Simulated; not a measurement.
# AlCu3: candidate structures, part 3 of 4

Aim: relax 2 candidate structures of AlCu3 by the same steps and rank them by energy.

DFT PBE, scalar-relativistic, plane waves, PAW.

## 7. Coarse relaxation (candidate B)

The input, input.yaml:

```yaml
crystal:
  lattice:
    - [5.137917364, 0.0, 0.0]
    - [-2.568958682, 4.4495669597, 0.0]
    - [0.0, 0.0, 4.20614006]
  atoms:
    - { symbol: Al, position: [0.66666667, 0.33333333, 0.25] }
    - { symbol: Al, position: [0.33333333, 0.66666667, 0.75] }
    - { symbol: Cu, position: [0.33106471, 0.16553236, 0.75] }
    - { symbol: Cu, position: [0.83446764, 0.16553236, 0.75] }
    - { symbol: Cu, position: [0.83446764, 0.66893529, 0.75] }
    - { symbol: Cu, position: [0.66893529, 0.83446764, 0.25] }
    - { symbol: Cu, position: [0.16553236, 0.83446764, 0.25] }
    - { symbol: Cu, position: [0.16553236, 0.33106471, 0.25] }
basis:
  ecutwfc: 420
kpoints:
  mp_grid: { grid: [6, 6, 4] }
hamiltonian:
  xc: pbe
scf:
  occupations: { method: gaussian, width: 0.1 }
  lower_state_search: "off"
output:
  forces: true
  stress: true
  eigenvalues: true
relax:
  adjacent_minimum: "off"
  f_tol: 0.04
  max_steps: 70
  cell: { stress_tol: 0.4 }
```

The run is started by

```bash
dft run input.yaml --threads 1 --pin off --max-ram 2560MiB --backend cpu --events-out ev --progress --plain --runs-dir out
```

Standard output:

```text
Warning: RAYON_NUM_THREADS=1 ignored (pool sized by the plan → 1); use --threads N
Engine: dft, aarch64-unknown-linux-gnu
Pseudopotentials: kind: paw
Pseudopotential: Al, paw, valence charge 3, recommended cutoff 420 eV (normal), Al.paw
Pseudopotential: Cu, paw, valence charge 19, recommended cutoff 420 eV (normal), Cu.paw
Functional definition: PBE
  parameter kappa = 0.804
  parameter beta = 0.06672455060314922
  exchange = pbe_x(kappa = kappa, mu = beta*pi^2/3)
  correlation = pbe_c(beta = beta)
Crystal: 8 atoms, lattice volume = 96.159 Å³
Basis set: ecut = 420 eV, 1881 PW (Γ), exchange–correlation on 72×72×60 points (8 copies of the dense FFT grid, shifted against one another)
Bands: 72, of which v1, the nominal top of the filled ones, is band 60 counted from 1 (59 counted from 0)
Symmetry: 24 space group operations
Space group: P63/mmc (ITA 194), of the structure as read, at distance tolerance 4.6e-5 Å
k-points: 21 of 144
Non-local potential: Al, projectors of the file, l = 0: 2, l = 1: 2, l = 2: 1
Non-local potential: Cu, projectors of the file, l = 0: 3, l = 1: 2, l = 2: 3, l = 3: 1
PAW form: soft (Blöchl's): semilocal exchange-correlation on the pseudo side does not see the compensation charge
PAW one-centre angular grid: Al, 110 points (default); XC on 64 Gauss nodes
PAW one-centre angular grid: Cu, 590 points (default); XC on 64 Gauss nodes
Initial density: superposition of atomic densities (neutral atoms: chi_scale 0, normalization atom), corrected by the library's trained network
Initial wavefunctions: pseudopotential atomic-orbital guess
Functional: x = pbe(κ = 0.804, μ = 0.2195149727645171), c = pbe(β = 0.06672455060314922)
SCF iter   1: F=—  HF=-40827.434646 eV  |F-HF|=—  |Δ(HF+E_count)|=         —  Δρ=2.97e-3  dr2=5.42e-3  ethr=1.77e-3  ⟨swp⟩=5.3  Hψ=5463  notcnv=0  defer=20
preconditioner: auto → Kerker (q_TF=auto, 2.831 Å⁻¹)  [metal: Δε(μ)=0.061 eV  Ē_g=8.881 eV  σ=0.100 eV  W_gap=0.31  n_scr=32 (ndim 8)  ℏωp=32.1 eV  f_vac=0.000  D(μ)=5.33/eV (n_scr^D=46)]
SCF iter   2: F=—  HF=-40827.434154 eV  |F-HF|=—  |Δ(HF+E_count)|=   4.92e-4  Δρ=1.06e-3  dr2=6.94e-4  ethr=4.52e-6  ⟨swp⟩=2.1  Hψ=2373  notcnv=0  defer=31
SCF iter   3: F=—  HF=-40827.434183 eV  |F-HF|=—  |Δ(HF+E_count)|=   2.91e-5  Δρ=7.21e-4  dr2=4.38e-4  ethr=5.78e-7  ⟨swp⟩=2.1  Hψ=2041  notcnv=0  defer=31
SCF iter   4: F=—  HF=-40827.434154 eV  |F-HF|=—  |Δ(HF+E_count)|=   2.92e-5  Δρ=1.60e-4  dr2=3.20e-5  ethr=3.65e-7  ⟨swp⟩=2.3  Hψ=1987  notcnv=0  defer=31
SCF iter   5: F=—  HF=-40827.434027 eV  |F-HF|=—  |Δ(HF+E_count)|=   1.27e-4  Δρ=6.33e-5  dr2=2.65e-6  ethr=2.67e-8  ⟨swp⟩=2.0  Hψ=2163  notcnv=0  defer=31
SCF iter   6: F=—  HF=-40827.434026 eV  |F-HF|=—  |Δ(HF+E_count)|=   6.83e-7  Δρ=8.23e-6  dr2=5.77e-8  ethr=8.33e-11  ⟨swp⟩=7.5  Hψ=7246  notcnv=0
SCF iter   7: F=-40827.434026 eV  HF=-40827.434026 eV  |F-HF|=1.33e-8  |Δ(HF+E_count)|=   1.75e-8  Δρ=4.41e-6  dr2=2.04e-8  ethr=4.81e-11  ⟨swp⟩=3.0  Hψ=4129  notcnv=0
SCF 1 converged in 7 iterations: F = -40827.434026 eV  dr2 = 2.04e-8
relax step   1: F+E_penalty+E_count = -40827.43402624 eV  Δ(F+E_penalty+E_count) = +0.000e0 eV  max|allowed force component| = 4.660e-2 eV/Å  Δτ_max = 0.0000 Å  P = +6.119 GPa  Ω = 96.159 Å³  (7 SCF iters, dr2 threshold 1.00e-7 eV, accepted)
Crystal: 8 atoms, lattice volume = 98.439 Å³
Basis set: ecut = 420 eV, 1917 PW (Γ), exchange–correlation on 72×72×60 points (8 copies of the dense FFT grid, shifted against one another)
Initial density: handed on by an earlier stage of this run
Initial wavefunctions: those handed on with the density
iter 1 solved again at ethr=5.76e-5 eV; its pass at ethr=3.10e-3 eV (dr2=6.91e-2 eV) is discarded
SCF iter   1: F=—  HF=-40827.510132 eV  |F-HF|=—  |Δ(HF+E_count)|=         —  Δρ=9.82e-3  dr2=6.97e-2  ethr=5.76e-5  ⟨swp⟩=1.9  Hψ=5909  notcnv=0
preconditioner: auto → Kerker (q_TF=auto, 2.820 Å⁻¹)  [metal: Δε(μ)=0.041 eV  Ē_g=8.735 eV  σ=0.100 eV  W_gap=0.22  n_scr=32 (ndim 8)  ℏωp=31.8 eV  f_vac=0.000  D(μ)=5.39/eV (n_scr^D=46)]
SCF iter   2: F=—  HF=-40827.498792 eV  |F-HF|=—  |Δ(HF+E_count)|=   1.13e-2  Δρ=1.90e-3  dr2=4.97e-3  ethr=5.76e-5  ⟨swp⟩=2.1  Hψ=2048  notcnv=0
SCF iter   3: F=—  HF=-40827.496796 eV  |F-HF|=—  |Δ(HF+E_count)|=   2.00e-3  Δρ=1.60e-3  dr2=3.12e-3  ethr=4.14e-6  ⟨swp⟩=2.2  Hψ=2288  notcnv=0
SCF iter   4: F=—  HF=-40827.496251 eV  |F-HF|=—  |Δ(HF+E_count)|=   5.45e-4  Δρ=4.02e-4  dr2=1.63e-4  ethr=2.60e-6  ⟨swp⟩=2.7  Hψ=2215  notcnv=0
SCF iter   5: F=—  HF=-40827.496188 eV  |F-HF|=—  |Δ(HF+E_count)|=   6.27e-5  Δρ=1.10e-4  dr2=1.81e-5  ethr=1.36e-7  ⟨swp⟩=2.0  Hψ=2252  notcnv=0
SCF iter   6: F=—  HF=-40827.496188 eV  |F-HF|=—  |Δ(HF+E_count)|=   2.88e-7  Δρ=2.72e-5  dr2=1.24e-6  ethr=1.51e-8  ⟨swp⟩=2.0  Hψ=2254  notcnv=0
SCF iter   7: F=-40827.496187 eV  HF=-40827.496187 eV  |F-HF|=1.92e-8  |Δ(HF+E_count)|=   6.33e-7  Δρ=6.96e-6  dr2=4.19e-8  ethr=6.67e-10  ⟨swp⟩=5.4  Hψ=5935  notcnv=0
SCF 2 converged in 7 iterations: F = -40827.496187 eV  dr2 = 4.19e-8
relax step   2: F+E_penalty+E_count = -40827.49618721 eV  Δ(F+E_penalty+E_count) = -6.216e-2 eV  max|allowed force component| = 2.875e-2 eV/Å  Δτ_max = 0.0005 Å  P = +2.534 GPa  Ω = 98.439 Å³  energy of the carried Pulay correction = -1.409e-3 eV  (7 SCF iters, dr2 threshold 8.00e-7 eV, accepted)
Crystal: 8 atoms, lattice volume = 100.122 Å³
Basis set: ecut = 420 eV, 1965 PW (Γ), exchange–correlation on 72×72×60 points (8 copies of the dense FFT grid, shifted against one another)
iter 1 solved again at ethr=3.00e-5 eV; its pass at ethr=3.10e-3 eV (dr2=3.60e-2 eV) is discarded
SCF iter   1: F=—  HF=-40827.517891 eV  |F-HF|=—  |Δ(HF+E_count)|=         —  Δρ=7.04e-3  dr2=3.63e-2  ethr=3.00e-5  ⟨swp⟩=1.7  Hψ=5927  notcnv=0
preconditioner: auto → Kerker (q_TF=auto, 2.812 Å⁻¹)  [metal: Δε(μ)=0.040 eV  Ē_g=8.624 eV  σ=0.100 eV  W_gap=0.21  n_scr=32 (ndim 8)  ℏωp=31.5 eV  f_vac=0.000  D(μ)=5.82/eV (n_scr^D=58)]
SCF iter   2: F=—  HF=-40827.512043 eV  |F-HF|=—  |Δ(HF+E_count)|=   5.85e-3  Δρ=1.37e-3  dr2=2.55e-3  ethr=3.00e-5  ⟨swp⟩=2.2  Hψ=2060  notcnv=0
SCF iter   3: F=—  HF=-40827.511028 eV  |F-HF|=—  |Δ(HF+E_count)|=   1.01e-3  Δρ=1.15e-3  dr2=1.59e-3  ethr=2.12e-6  ⟨swp⟩=2.2  Hψ=2290  notcnv=0
SCF iter   4: F=—  HF=-40827.510756 eV  |F-HF|=—  |Δ(HF+E_count)|=   2.72e-4  Δρ=2.76e-4  dr2=7.83e-5  ethr=1.33e-6  ⟨swp⟩=2.7  Hψ=2206  notcnv=0
SCF iter   5: F=—  HF=-40827.510640 eV  |F-HF|=—  |Δ(HF+E_count)|=   1.16e-4  Δρ=6.26e-5  dr2=7.26e-6  ethr=6.52e-8  ⟨swp⟩=2.0  Hψ=2257  notcnv=0
SCF iter   6: F=-40827.510639 eV  HF=-40827.510640 eV  |F-HF|=5.30e-7  |Δ(HF+E_count)|=   1.27e-7  Δρ=1.49e-5  dr2=4.85e-7  ethr=6.67e-10  ⟨swp⟩=4.0  Hψ=6304  notcnv=0
SCF 3 converged in 6 iterations: F = -40827.510639 eV  dr2 = 4.85e-7
relax step   3: F+E_penalty+E_count = -40827.51063907 eV  Δ(F+E_penalty+E_count) = -1.445e-2 eV  max|allowed force component| = 6.842e-3 eV/Å  Δτ_max = 0.0012 Å  P = +0.178 GPa  Ω = 100.122 Å³  energy of the carried Pulay correction = -2.428e-3 eV  (6 SCF iters, dr2 threshold 8.00e-7 eV, accepted)
Initial wavefunctions: pseudopotential atomic-orbital guess (no wavefunctions were taken with the density)
iter 1 solved again at ethr=3.26e-8 eV; its pass at ethr=3.10e-3 eV (dr2=3.91e-5 eV) is discarded
SCF iter   1: F=—  HF=-40827.511319 eV  |F-HF|=—  |Δ(HF+E_count)|=         —  Δρ=8.28e-4  dr2=1.54e-5  ethr=3.26e-8  ⟨swp⟩=3.1  Hψ=9070  notcnv=0
preconditioner: auto → Kerker (q_TF=auto, 2.812 Å⁻¹)  [metal: Δε(μ)=0.046 eV  Ē_g=8.578 eV  σ=0.100 eV  W_gap=0.25  n_scr=32 (ndim 8)  ℏωp=31.5 eV  f_vac=0.000  D(μ)=5.89/eV (n_scr^D=58)]
SCF iter   2: F=—  HF=-40827.512374 eV  |F-HF|=—  |Δ(HF+E_count)|=   1.06e-3  Δρ=4.23e-4  dr2=5.56e-6  ethr=1.29e-8  ⟨swp⟩=2.0  Hψ=2273  notcnv=0
SCF iter   3: F=—  HF=-40827.512775 eV  |F-HF|=—  |Δ(HF+E_count)|=   4.01e-4  Δρ=5.80e-5  dr2=4.36e-7  ethr=4.63e-9  ⟨swp⟩=2.5  Hψ=2293  notcnv=0
SCF iter   4: F=—  HF=-40827.512780 eV  |F-HF|=—  |Δ(HF+E_count)|=   5.04e-6  Δρ=9.09e-6  dr2=6.21e-8  ethr=3.64e-10  ⟨swp⟩=2.0  Hψ=2651  notcnv=0
SCF iter   5: F=—  HF=-40827.512780 eV  |F-HF|=—  |Δ(HF+E_count)|=   1.10e-7  Δρ=2.57e-6  dr2=7.42e-9  ethr=5.17e-11  ⟨swp⟩=2.0  Hψ=2174  notcnv=0
SCF iter   6: F=-40827.512780 eV  HF=-40827.512780 eV  |F-HF|=6.18e-10  |Δ(HF+E_count)|=  7.28e-12  Δρ=7.84e-7  dr2=9.77e-10  ethr=4.27e-12  ⟨swp⟩=3.8  Hψ=4419  notcnv=0
SCF 4 converged in 6 iterations: F = -40827.512780 eV  dr2 = 9.77e-10
relax step   4: F+E_penalty+E_count = -40827.51277981 eV  Δ(F+E_penalty+E_count) = -2.141e-3 eV  max|allowed force component| = 6.908e-3 eV/Å  Δτ_max = 0.0000 Å  P = +0.161 GPa  Ω = 100.122 Å³  stress off target by 2.75e-1 GPa  SCF on the basis re-selected at this cell (its energy is not comparable with the rows above)  (6 SCF iters)
basis re-selected at this cell: Δ(F+E_penalty+E_count) = -2.141e-3 eV, ΔP = -0.017 GPa vs the last step (what re-selecting the basis moved, of the pressure what is left beyond the Pulay correction that the steps carried, after the strain that the cell walked since its last selection, with what the two solves' SCF thresholds leave and, on support functions, any second-order correction that the steps lacked; it is no measure of the basis error at this ecutwfc). This SCF's stress stands 2.75e-1 GPa from its target on what of the cell is left free (relax.cell.stress_tol is 4.00e-1 GPa) and its largest allowed force component is 6.91e-3 eV/Å (relax.f_tol is 4.00e-2 eV/Å): within both
SCF converged after 6 iterations
Free energy (F): -40827.512780 eV
Harris-Foulkes:  -40827.512780 eV  (|F-HF|=6.18e-10)
Internal energy: -40827.483343 eV  (E = F + TS)
E sigma→0 (E₀):  -40827.498062 eV
Entropy (-TS):   -0.029437 eV (-3.680 meV/atom)
Fermi energy:    14.764749 eV
--- Per-component energies (eV) ---
  E_band       = -2380.579548
  E_kinetic    = 1846.880206
  E_local      = -28370.125883  (includes V_loc(G=0)·N_el)
  E_nonlocal   = 2350.592836
  E_hartree    = 12626.737177
  E_xc         = -619.434346
  E_vxc        = -754.897071  (∫ρ·V_xc dr)
  E_paw        = -10905.379603  (= ΣΔE_a)
  E_vpaw       = -2706.500842  (= ΣTr[D̂ρ^β])
  E_aug_tail   = 0.001537  (compensation charges beyond the density's cutoff)
  E_ewald      = -17756.755269
  E_smearing   = -0.029437  (= −TS)
  E_closure    = -0.000000  (closes the sum)
  Σ components = -40827.512780   (vs F -40827.512780, Δ=0.00e0)
--- Forces (eV/Å), atoms counted from 1 ---
  atom   1  Al     0.00000000    -0.00000000    -0.00000000
  atom   2  Al    -0.00000000     0.00000000     0.00000000
  atom   3  Cu     0.00598264     0.00345408    -0.00000000
  atom   4  Cu    -0.00598264     0.00345408    -0.00000000
  atom   5  Cu     0.00000000    -0.00690816    -0.00000000
  atom   6  Cu    -0.00598264    -0.00345408     0.00000000
  atom   7  Cu     0.00598264    -0.00345408     0.00000000
  atom   8  Cu     0.00000000     0.00690816     0.00000000
  max |Σ_I F_I| component: 7.81e-18 eV/Å
--- Stress (GPa, compression-positive) ---
        0.275427       0.000000      -0.000000
        0.000000       0.275427      -0.000000
       -0.000000      -0.000000      -0.067190
  P = ⅓ Tr σ = 0.1612 GPa (1.612 kbar)
--- Band table (eV; the first three rows and the last of 21) ---
  k-point 0: bands = ["-98.3218", "-98.3149", "-98.3149", "-98.3145", "-98.3113", "-98.3113", "-55.7234", "-55.7219", "-55.7219", "-55.7136", "-55.7136", "-55.7049", "-55.7027", "-55.7027", "-55.6864", "-55.6840", "-55.6737", "-55.6734", "-55.6734", "-55.6639", "-55.6287", "-55.6287", "-55.6256", "-55.6256", "4.3112", "8.6276", "9.7733", "9.7733", "9.8763", "9.9630", "10.0087", "10.2692", "10.2692", "10.5995", "10.5995", "10.6080", "10.6080", "11.1743", "11.2104", "11.2198", "11.3193", "11.3193", "11.4596", "11.4596", "11.8592", "11.8592", "11.9403", "11.9403", "12.1118", "12.1118", "12.1288", "12.1288", "12.3270", "12.5713", "12.6016", "12.6636", "13.0117", "13.4458", "13.4458", "13.9401", "14.6500", "14.6500", "16.1999", "19.3120", "20.2303", "20.2303", "20.4386", "20.4386", "21.3776", "21.7583", "21.7583", "22.3397"]
  k-point 1: bands = ["-98.3207", "-98.3156", "-98.3144", "-98.3144", "-98.3119", "-98.3119", "-55.7267", "-55.7267", "-55.7190", "-55.7190", "-55.7164", "-55.7019", "-55.6924", "-55.6924", "-55.6888", "-55.6870", "-55.6739", "-55.6735", "-55.6735", "-55.6683", "-55.6283", "-55.6283", "-55.6261", "-55.6261", "4.8414", "8.1695", "9.3834", "9.7318", "9.8917", "9.8917", "10.2151", "10.2151", "10.3476", "10.5456", "10.5456", "10.7655", "10.7655", "10.7771", "11.2656", "11.3838", "11.4989", "11.4989", "11.7370", "11.7907", "11.7907", "11.8078", "11.8078", "11.8917", "11.8917", "12.1326", "12.1326", "12.3232", "12.3232", "12.3493", "12.5991", "12.6526", "13.1570", "13.1570", "13.2611", "14.0251", "14.4387", "14.4387", "17.8091", "18.0940", "18.0940", "18.3814", "18.3814", "18.8177", "19.3420", "24.3828", "24.3828", "24.9119"]
  k-point 2: bands = ["-98.3181", "-98.3181", "-98.3132", "-98.3132", "-98.3132", "-98.3132", "-55.7266", "-55.7266", "-55.7266", "-55.7266", "-55.7005", "-55.7005", "-55.6944", "-55.6944", "-55.6792", "-55.6792", "-55.6792", "-55.6792", "-55.6732", "-55.6732", "-55.6272", "-55.6272", "-55.6272", "-55.6272", "6.3422", "6.3422", "9.3152", "9.3152", "10.0468", "10.0468", "10.0468", "10.0468", "10.7535", "10.7535", "10.7731", "10.7731", "10.7731", "10.7731", "11.3385", "11.3385", "11.7305", "11.7305", "11.7305", "11.7305", "11.8365", "11.8365", "12.0240", "12.0240", "12.0240", "12.0240", "12.2814", "12.2814", "12.2814", "12.2814", "12.6258", "12.6258", "13.4937", "13.4937", "13.4937", "13.4937", "13.9178", "13.9178", "17.1746", "17.1746", "17.1746", "17.1746", "17.2778", "17.2778", "24.0517", "24.0517", "26.8410", "26.8410"]
  k-point 20: bands = ["-98.3158", "-98.3158", "-98.3154", "-98.3154", "-98.3132", "-98.3132", "-55.7248", "-55.7248", "-55.7180", "-55.7180", "-55.7053", "-55.7053", "-55.6944", "-55.6944", "-55.6815", "-55.6815", "-55.6770", "-55.6770", "-55.6520", "-55.6520", "-55.6519", "-55.6519", "-55.6294", "-55.6294", "7.9701", "7.9701", "8.4229", "8.4229", "9.0614", "9.0614", "10.4129", "10.4129", "10.7065", "10.7065", "10.7742", "10.7742", "10.8130", "10.8130", "10.9365", "10.9365", "11.2416", "11.2416", "11.4754", "11.4754", "11.5094", "11.5094", "11.7892", "11.7892", "11.8411", "11.8411", "12.1494", "12.1494", "12.2294", "12.2294", "12.4142", "12.4142", "12.4885", "12.4885", "12.7122", "12.7122", "16.5473", "16.5473", "17.8734", "17.8734", "18.9834", "18.9834", "23.2540", "23.2540", "23.5895", "23.5895", "24.2619", "24.2619"]
--- Relaxed structure (3 steps of the walk, 3 accepted, 1 SCFs on fresh bases) ---
  F+E_penalty+E_count = -40827.51277981 eV   max|allowed force component| = 6.908e-3 eV/Å   (the final SCF, on the basis selected at the relaxed cell)
  cell:  # Å, volume = 100.1216 Å³
    - [5.222726201352666, 0.0, 0.0]
    - [-2.611363100676333, 4.52301356738201, 0.0]
    - [0.0, 0.0, 4.238408476247947]
  atoms:
    - { symbol: Al, position: [0.6666666666666665, 0.33333333333333326, 0.25] }
    - { symbol: Al, position: [0.33333333333333326, 0.6666666666666665, 0.7499999999999999] }
    - { symbol: Cu, position: [0.33144438936730736, 0.16572219468365365, 0.7499999999999999] }
    - { symbol: Cu, position: [0.8342778053163462, 0.16572219468365365, 0.7499999999999999] }
    - { symbol: Cu, position: [0.8342778053163462, 0.6685556106326926, 0.7499999999999999] }
    - { symbol: Cu, position: [0.6685556106326926, 0.8342778053163462, 0.25] }
    - { symbol: Cu, position: [0.16572219468365362, 0.8342778053163462, 0.25] }
    - { symbol: Cu, position: [0.1657221946836536, 0.3314443893673073, 0.25] }
```

Wall time 42 s (1 thread of Arm Neoverse V2, shared host); peak memory 0.43 GiB.

Relaxation path:

| step | energy from step 1 (eV/cell) | largest force component (eV/Å) | pressure (GPa) | volume (Å³) |
| --- | --- | --- | --- | --- |
| 1 | 0.0000 | 0.0466 | 6.12 | 96.16 |
| 2 | -0.0622 | 0.0288 | 2.53 | 98.44 |
| 3 | -0.0766 | 0.0068 | 0.18 | 100.12 |
| 4 | -0.0788 | 0.0069 | 0.16 | 100.12 |

Step 1 is the start. Step 4 repeats the geometry before it on a plane-wave basis chosen anew for that cell, so its energy need not be comparable with the rows above.

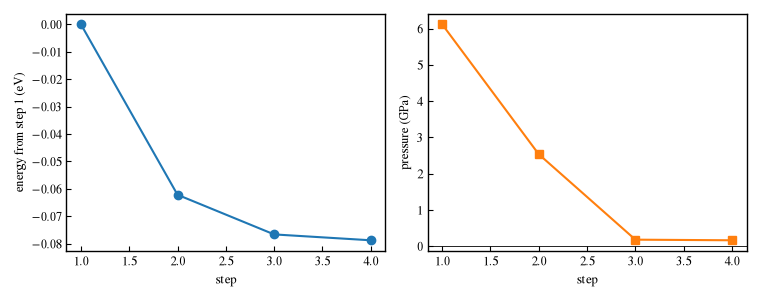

Energy and pressure along the relaxation.

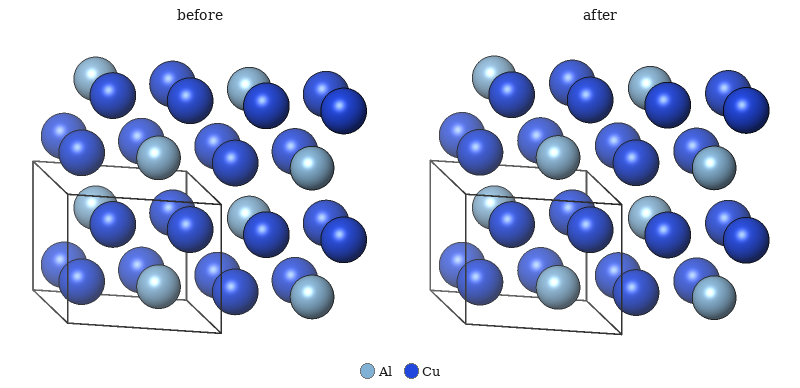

The structure before (left) and after (right) the relaxation, drawn at the same scale.

|  | before | after | change |
| --- | --- | --- | --- |
| a (Å) | 5.138 | 5.223 | +1.7 % |
| b (Å) | 5.138 | 5.223 | +1.7 % |
| c (Å) | 4.206 | 4.238 | +0.8 % |
| volume (Å³/atom) | 12.02 | 12.52 | +4.1 % |
| shortest distance (Å) | 2.551 | 2.596 | +1.7 % |
| space group (0.01 Å) | P6_3/mmc | P6_3/mmc | same |

Forces and stress were held to the start's 24 operations: a distortion of lower symmetry was not tested.

[end of part 3 of 4]
